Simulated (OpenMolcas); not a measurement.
Multiconfigurational calculation for Mn⁴⁺

Mn⁴⁺, among 6 point charges of −2.2 e at 1.73 Å, octahedron (Oh), whose field is part of the energies. Computed at this level: state-averaged CASSCF, active space 3 electrons in the shell 3d, basis ANO-RCC-VDZP, DKH2 scalar Hamiltonian, spin-orbit coupling by RASSI with atomic mean-field integrals (OpenMolcas).

## Input file
```
&GATEWAY
Coord
1

Mn 0.0 0.0 0.0
Basis=ANO-RCC-VDZP
Group=XYZ
NoMove
AngMom=0.0 0.0 0.0
AMFI
XField
3 Angstrom 0
1.730000 0.000000 0.000000 -2.200000
0.000000 1.730000 0.000000 -2.200000
0.000000 0.000000 1.730000 -2.200000
&SEWARD
&RASSCF
FileOrb=start.orb
Symmetry=1
Spin=4
nActEl=3 0 0
Inactive=3 6
Ras2=5 0
CIRoot=10 10 1
SDav=10
CIMx=300
Iter=120 100
PrWF=0.3
OrbListing=Nothing
MaxOrb=0
>>> COPY $Project.JobIph JOB001
&RASSCF
FileOrb=start.orb
Symmetry=1
Spin=2
nActEl=3 0 0
Inactive=3 6
Ras2=5 0
CIRoot=40 40 1
SDav=40
CIMx=300
Iter=120 100
PrWF=0.3
OrbListing=Nothing
MaxOrb=0
>>> COPY $Project.JobIph JOB002
&RASSI
NrOfJobIphs=2 10 40
1 2 3 4 5 6 7 8 9 10
1 2 3 4 5 6 7 8 9 10 11 12 13 14 15 16 17 18 19 20 21 22 23 24 25 26 27
28 29 30 31 32 33 34 35 36 37 38 39 40
IphNames
JOB001
JOB002
EJob
SpinOrbit
DIPRint=1.0
SOCoupling=1000.0
Subsets=2
Property=9
'ANGMOM' 1 'ANGMOM' 2 'ANGMOM' 3 'MLTPL  1' 1 'MLTPL  1' 2 'MLTPL  1' 3
'AMFI' 1 'AMFI' 2 'AMFI' 3
SOProperty=3
'ANGMOM' 1 'ANGMOM' 2 'ANGMOM' 3
```

The file start.orb holds starting orbitals from an earlier step. A driver script formed the levels outside the program, from RASSI's spin-orbit matrix and the active-space energies, averaged over the components of each term or state.

Launched with:
```bash
OMP_NUM_THREADS=1 MOLCAS_MEM=1689 MOLCAS_PROJECT=a pymolcas a.inp > a.log  # once for each step of the input, in one work folder
```

## Log (extracts)
```
--- SEWARD ---
Basis set label: MN.ANO-RCC...5S4P2D1F.

      Electronic valence basis set:
      ------------------
      Associated Effective Charge  25.000000 au
      Associated Actual Charge     25.000000 au
      Nuclear Model: Point charge

      Shell  nPrim  nBasis  Cartesian Spherical Contaminant
         s      21       5        X
         p      15       4        X
         d      10       2                 X
         f       6       1                 X
                  Relativistic Douglas-Kroll-Hess integrals:
                    - DKH order of Hamiltonian: 2
                    - DKH order of Properties : 0
                  Atomic mean-field integrals
--- RASSCF ---
Wave function specifications:
      -----------------------------

      Number of closed shell electrons          18
      Number of electrons in active shells       3
      Max number of holes in RAS1 space          0
      Max nr of electrons in RAS3 space          0
      Number of inactive orbitals                9
      Number of active orbitals                  5
      Number of secondary orbitals              20
      Spin quantum number                      1.5
      State symmetry                             1
Orbital specifications:
      -----------------------

      Symmetry species                           1   2
                                                ag  au
      Frozen orbitals                            0   0
      Inactive orbitals                          3   6
      Active orbitals                            5   0
      RAS1 orbitals                              0   0
      RAS2 orbitals                              5   0
      RAS3 orbitals                              0   0
      Secondary orbitals                         7  13
      Deleted orbitals                           0   0
      Number of basis functions                 15  19
      Number of CSFs                            10
      Number of root(s) required                10
      Iter CI   SX   CI       RASSCF       Energy    max ROT     max BLB   max BLB  Level Ln srch  Step   QN
          iter iter root      energy       change     param      element    value   shift minimum  type update
 Nr of preliminary CI iterations:   1
      Total energies have been shifted. Add                -1000.00 au
        1   1    6    0  -169.28435850    0.00E+00  -2.36E-01*   5  11 2 -5.92E-01*  0.15   0.00    SX    NO
        2   1    6    0  -169.66873548   -3.84E-01*  1.96E-02    6  12 2  1.87E-01*  0.42   0.00    SX    NO
        3   1    5    0  -169.67944607   -1.07E-02* -9.77E-03    2  11 2  1.50E-02*  0.37   0.00    SX    NO
        4   1    5    0  -169.67987030   -4.24E-04* -1.06E-03    6  12 2  7.82E-03*  0.38   0.00    SX    NO
        5   1    4    0  -169.67989033   -2.00E-05*  3.89E-04    6  12 2 -7.53E-04*  0.38   0.85    QN   YES
        6   1    4    0  -169.67989132   -9.90E-07*  4.20E-05    5  11 2  7.01E-05   0.38   1.06    QN   YES
        7   1    3    0  -169.67989133   -8.74E-09  -2.83E-06    4  10 2  1.13E-05   0.38   1.08    QN   YES
      Convergence after  7 iterations
        8   1    3    0  -169.67989133   -7.28E-11  -2.83E-06    6   9 2 -6.70E-07   0.38   1.08    QN   YES
      Natural orbitals and occupation numbers for root  1
      sym 1:   1.000000   1.000000   0.000000   1.000000   0.000000
      Natural orbitals and occupation numbers for root  2
      sym 1:   1.000000   0.058799   0.941201   0.941201   0.058799
      Natural orbitals and occupation numbers for root  3
      sym 1:   1.000000   0.940857   0.059143   0.059143   0.940857
::    RASSCF root number  1 Total energy:  -1169.73788058
::    RASSCF root number  2 Total energy:  -1169.71242924
::    RASSCF root number  3 Total energy:  -1169.71242924
::    RASSCF root number  4 Total energy:  -1169.71242924
::    RASSCF root number  5 Total energy:  -1169.69313678
::    RASSCF root number  6 Total energy:  -1169.69313678
::    RASSCF root number  7 Total energy:  -1169.69313678
::    RASSCF root number  8 Total energy:  -1169.61477823
::    RASSCF root number  9 Total energy:  -1169.61477823
::    RASSCF root number 10 Total energy:  -1169.61477823
--- RASSCF ---
Wave function specifications:
      -----------------------------

      Number of closed shell electrons          18
      Number of electrons in active shells       3
      Max number of holes in RAS1 space          0
      Max nr of electrons in RAS3 space          0
      Number of inactive orbitals                9
      Number of active orbitals                  5
      Number of secondary orbitals              20
      Spin quantum number                      0.5
      State symmetry                             1
Orbital specifications:
      -----------------------

      Symmetry species                           1   2
                                                ag  au
      Frozen orbitals                            0   0
      Inactive orbitals                          3   6
      Active orbitals                            5   0
      RAS1 orbitals                              0   0
      RAS2 orbitals                              5   0
      RAS3 orbitals                              0   0
      Secondary orbitals                         7  13
      Deleted orbitals                           0   0
      Number of basis functions                 15  19
      Number of CSFs                            40
      Number of root(s) required                40
      Iter CI   SX   CI       RASSCF       Energy    max ROT     max BLB   max BLB  Level Ln srch  Step   QN
          iter iter root      energy       change     param      element    value   shift minimum  type update
 Nr of preliminary CI iterations:   1
      Total energies have been shifted. Add                -1000.00 au
        1   1    3    0  -169.54647407    0.00E+00   1.35E-02    4  11 1 -1.22E-02*  0.37   0.00    SX    NO
        2   1    5    0  -169.54724900   -7.75E-04* -9.06E-04    5  10 2 -9.91E-03*  0.36   0.00    SX    NO
        3   1    4    0  -169.54728196   -3.30E-05*  6.18E-04    2  10 2 -8.18E-04*  0.36   0.00    SX    NO
        4   1    4    0  -169.54728348   -1.52E-06*  4.08E-05    5  10 2 -4.48E-04*  0.36   0.00    SX    NO
        5   1    4    0  -169.54728356   -7.26E-08*  2.57E-05    2  10 2 -4.14E-05   0.36   0.90    QN   YES
        6   1    3    0  -169.54728356   -3.68E-09  -2.93E-06    5   7 2  3.23E-06   0.36   1.09    QN   YES
      Convergence after  6 iterations
        7   1    3    0  -169.54728356   -4.09E-11  -2.93E-06    5   7 2  2.87E-07   0.36   1.09    QN   YES
      Natural orbitals and occupation numbers for root  1
      sym 1:   0.997836   0.909855   0.102081   0.920296   0.069932
      Natural orbitals and occupation numbers for root  2
      sym 1:   0.975470   0.965029   0.069932   0.887489   0.102081
      Natural orbitals and occupation numbers for root  3
      sym 1:   0.947453   0.862069   0.157363   0.920771   0.112344
::    RASSCF root number  1 Total energy:  -1169.63406199
::    RASSCF root number  2 Total energy:  -1169.63406199
::    RASSCF root number  3 Total energy:  -1169.63009870
::    RASSCF root number  4 Total energy:  -1169.63009870
::    RASSCF root number  5 Total energy:  -1169.63009870
::    RASSCF root number  6 Total energy:  -1169.62059068
::    RASSCF root number  7 Total energy:  -1169.61347532
::    RASSCF root number  8 Total energy:  -1169.61347532
::    RASSCF root number  9 Total energy:  -1169.61347532
::    RASSCF root number 10 Total energy:  -1169.59701510
::    RASSCF root number 11 Total energy:  -1169.59701510
::    RASSCF root number 12 Total energy:  -1169.59701510
::    RASSCF root number 13 Total energy:  -1169.59617625
::    RASSCF root number 14 Total energy:  -1169.59617625
::    RASSCF root number 15 Total energy:  -1169.59617625
::    RASSCF root number 16 Total energy:  -1169.58567393
::    RASSCF root number 17 Total energy:  -1169.58567393
::    RASSCF root number 18 Total energy:  -1169.57632714
::    RASSCF root number 19 Total energy:  -1169.57632714
::    RASSCF root number 20 Total energy:  -1169.57632714
::    RASSCF root number 21 Total energy:  -1169.57030257
::    RASSCF root number 22 Total energy:  -1169.57030257
::    RASSCF root number 23 Total energy:  -1169.57030257
::    RASSCF root number 24 Total energy:  -1169.56258534
::    RASSCF root number 25 Total energy:  -1169.56258534
::    RASSCF root number 26 Total energy:  -1169.56258534
::    RASSCF root number 27 Total energy:  -1169.54647137
::    RASSCF root number 28 Total energy:  -1169.54647137
::    RASSCF root number 29 Total energy:  -1169.49993992
::    RASSCF root number 30 Total energy:  -1169.49684259
--- RASSI ---
SPIN-FREE ENERGIES:
  (Shifted by EMIN (a.u.) =      -1169.7378805830)

 SF State       Relative EMIN(au)   Rel lowest level(eV)    D:o, cm**(-1)      L_eff

     1             0.0000000000        0.0000000000              0.0000         3.0
     2             0.0254513404        0.6925662528           5585.9235         3.0
     3             0.0254513404        0.6925662528           5585.9235         3.0
     4             0.0254513404        0.6925662528           5585.9235         3.0
     5             0.0447438078        1.2175410354           9820.1307         3.0
     6             0.0447438078        1.2175410354           9820.1307         3.0
     7             0.0447438078        1.2175410354           9820.1307         3.0
    11             0.1038185927        2.8250478258          22785.5474         4.0
    12             0.1038185927        2.8250478258          22785.5474         4.0
    13             0.1077818827        2.9328944415          23655.3890         4.1
    14             0.1077818827        2.9328944415          23655.3890         4.1
    15             0.1077818827        2.9328944415          23655.3890         4.1
    16             0.1172899020        3.1916208269          25742.1580         4.0
     8             0.1231023571        3.3497857868          27017.8444         1.1
     9             0.1231023571        3.3497857868          27017.8444         1.1
    10             0.1231023571        3.3497857868          27017.8444         1.1
    17             0.1244052666        3.3852397604          27303.8000         3.8
    18             0.1244052666        3.3852397604          27303.8000         3.8
    19             0.1244052666        3.3852397604          27303.8000         3.8
    20             0.1408654867        3.8331451679          30916.4008         4.5
    21             0.1408654867        3.8331451679          30916.4008         4.5
    22             0.1408654867        3.8331451679          30916.4008         4.5
    23             0.1417043326        3.8559713260          31100.5062         3.9
    24             0.1417043326        3.8559713260          31100.5062         3.9
    25             0.1417043326        3.8559713260          31100.5062         3.9
    26             0.1522066563        4.1417541141          33405.4998         4.0
    27             0.1522066563        4.1417541141          33405.4998         4.0
    28             0.1615534467        4.3960932374          35456.8832         3.5
    29             0.1615534467        4.3960932374          35456.8832         3.5
    30             0.1615534467        4.3960932374          35456.8832         3.5
    31             0.1675780133        4.5600300464          36779.1227         4.7
    32             0.1675780133        4.5600300464          36779.1227         4.7
    33             0.1675780133        4.5600300464          36779.1227         4.7
    34             0.1752952464        4.7700266555          38472.8596         3.1
    35             0.1752952464        4.7700266555          38472.8596         3.1
    36             0.1752952464        4.7700266555          38472.8596         3.1
    37             0.1914092173        5.2085101421          42009.4674         3.5
    38             0.1914092173        5.2085101421          42009.4674         3.5
    39             0.2379406587        6.4746951669          52221.9383         3.0
    40             0.2410379891        6.5589778202          52901.7238         3.0
Eigenvalues of complex Hamiltonian:
   -----------------------------------
  (Shifted by EMIN (a.u.) =      -1169.7378805830)

 SO State       Relative EMIN(au)   Rel lowest level(eV)    D:o, cm**(-1)     J-value

     1            -0.0003203696        0.0000000000              0.0000         2.6
     2            -0.0003203696        0.0000000000              0.0000         2.7
     3            -0.0003203696        0.0000000000              0.0000         2.6
     4            -0.0003203696        0.0000000000              0.0000         2.6
     5             0.0245494641        0.6767426496           5458.2976         2.5
     6             0.0245494641        0.6767426496           5458.2976         2.5
     7             0.0250491141        0.6903388178           5567.9581         2.5
     8             0.0250491141        0.6903388178           5567.9581         2.8
     9             0.0250491141        0.6903388178           5567.9581         2.6
    10             0.0250491141        0.6903388178           5567.9581         2.8
    11             0.0255155481        0.7030311342           5670.3285         2.9
    12             0.0255155481        0.7030311342           5670.3285         2.6
    13             0.0255155481        0.7030311342           5670.3285         2.8
    14             0.0255155481        0.7030311342           5670.3285         2.7
    15             0.0258327947        0.7116638553           5739.9561         2.9
    16             0.0258327947        0.7116638553           5739.9561         2.9
    17             0.0433177200        1.1874529101           9577.4536         2.3
    18             0.0433177200        1.1874529101           9577.4536         2.3
    19             0.0436105807        1.1954220548           9641.7291         2.5
    20             0.0436105807        1.1954220548           9641.7291         2.6
    21             0.0436105807        1.1954220548           9641.7291         2.6
    22             0.0436105807        1.1954220548           9641.7291         2.5
    23             0.0457858747        1.2546148217          10119.1510         2.8
    24             0.0457858747        1.2546148217          10119.1510         2.7
    25             0.0457858747        1.2546148217          10119.1510         3.6
    26             0.0457858747        1.2546148217          10119.1510         3.5
    27             0.0470457333        1.2888973193          10395.6580         3.5
    28             0.0470457333        1.2888973193          10395.6580         3.5
    29             0.1034355445        2.8233422542          22771.7910         3.3
    30             0.1034355445        2.8233422542          22771.7910         3.3
    31             0.1034355445        2.8233422542          22771.7910         2.9
    32             0.1034355445        2.8233422542          22771.7910         2.9
    33             0.1075411679        2.9350619585          23672.8712         3.7
    34             0.1075411679        2.9350619585          23672.8712         3.7
    35             0.1075411679        2.9350619585          23672.8712         3.3
    36             0.1075411679        2.9350619585          23672.8712         3.3
    37             0.1080794072        2.9497081947          23791.0010         3.0
    38             0.1080794072        2.9497081947          23791.0010         3.0
    39             0.1177260943        3.2122079224          25908.2041         3.4
    40             0.1177260943        3.2122079224          25908.2041         3.4
    41             0.1213826230        3.3117071393          26710.7194         0.6
Weights of the five most important spin-orbit-free states for each spin-orbit state.

 SO State  Total energy (au)           Spin-free states, spin, and weights
 -------------------------------------------------------------------------------------------------------
    1        -0.000320       1 1.5  0.9895    3 1.5  0.0045    4 1.5  0.0029    2 1.5  0.0026   17 0.5  0.0002
    2        -0.000320       1 1.5  0.9895    3 1.5  0.0050    2 1.5  0.0030    4 1.5  0.0020   17 0.5  0.0002
    3        -0.000320       1 1.5  0.9895    4 1.5  0.0042    2 1.5  0.0035    3 1.5  0.0024   18 0.5  0.0002
    4        -0.000320       1 1.5  0.9895    2 1.5  0.0043    4 1.5  0.0042    3 1.5  0.0015   18 0.5  0.0002
    5         0.024549       4 1.5  0.3321    3 1.5  0.3321    2 1.5  0.3321    5 1.5  0.0011    6 1.5  0.0011
    6         0.024549       4 1.5  0.3321    2 1.5  0.3321    3 1.5  0.3321    5 1.5  0.0011    6 1.5  0.0011
    7         0.025049       4 1.5  0.4258    3 1.5  0.2847    2 1.5  0.2642    1 1.5  0.0091    5 1.5  0.0075
    8         0.025049       3 1.5  0.4439    2 1.5  0.2939    4 1.5  0.2370    1 1.5  0.0091    6 1.5  0.0069
    9         0.025049       4 1.5  0.4132    2 1.5  0.3564    3 1.5  0.2052    1 1.5  0.0091    5 1.5  0.0070
   10         0.025049       2 1.5  0.3853    3 1.5  0.3659    4 1.5  0.2236    1 1.5  0.0091    7 1.5  0.0065
   11         0.025516       4 1.5  0.4230    3 1.5  0.2988    2 1.5  0.2622    7 1.5  0.0059    6 1.5  0.0049
   12         0.025516       2 1.5  0.3940    3 1.5  0.3575    4 1.5  0.2325    5 1.5  0.0062    6 1.5  0.0044
```

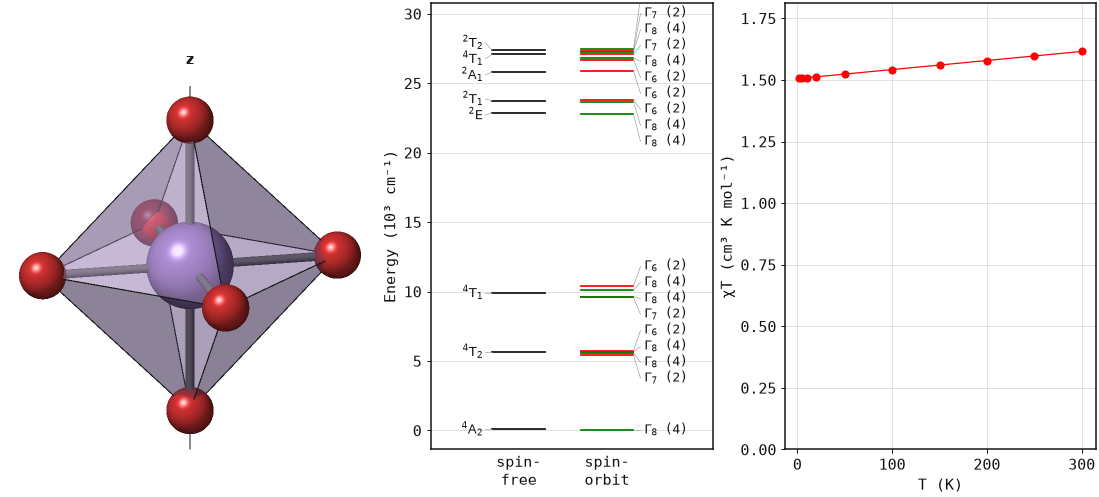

Figure 1. Mn⁴⁺ (3d³) among 6 point charges of −2.2 e at 1.73 Å, arranged as: octahedron (Oh), with its levels and susceptibility. Labels give the representation in O, Td, D4 or D3 as the site allows (double group for half-integer spin) where it could be assigned and, in brackets, the degeneracy; spin-free states, where drawn, share the zero of the spin-orbit levels. Powder susceptibility by Van Vleck's formula. The ground level is Γ₈, 4-fold degenerate, 100 % from states of spin multiplicity 4. The next level lies at 5,460 cm⁻¹ (Γ₇). The lowest spin-free state is ⁴A₂, from the free-ion F term; of the same spin there follow at 5,590 cm⁻¹ (⁴T₂), 9,820 cm⁻¹ (⁴T₁) and 27,000 cm⁻¹ (⁴T₁) above it. χT is 1.51 cm³ K mol⁻¹ at 2 K and 1.62 at 300 K, an effective moment of 3.60 μB.

## Results in brief

- outcome: converged
- energy of the lowest spin-free term: −1169.73788 hartree
- energy of the lowest spin-orbit level: −1169.73820 hartree
- largest spread among components of a term: 0.0 cm⁻¹
- hardware: 1 CPU thread, shared host
- wall time: 10 s

## Remarks

Without dynamic correlation the splittings between terms come out too large, often by 20 to 50 %. Limits: point charges lack covalency, field too small at true ligand charges.
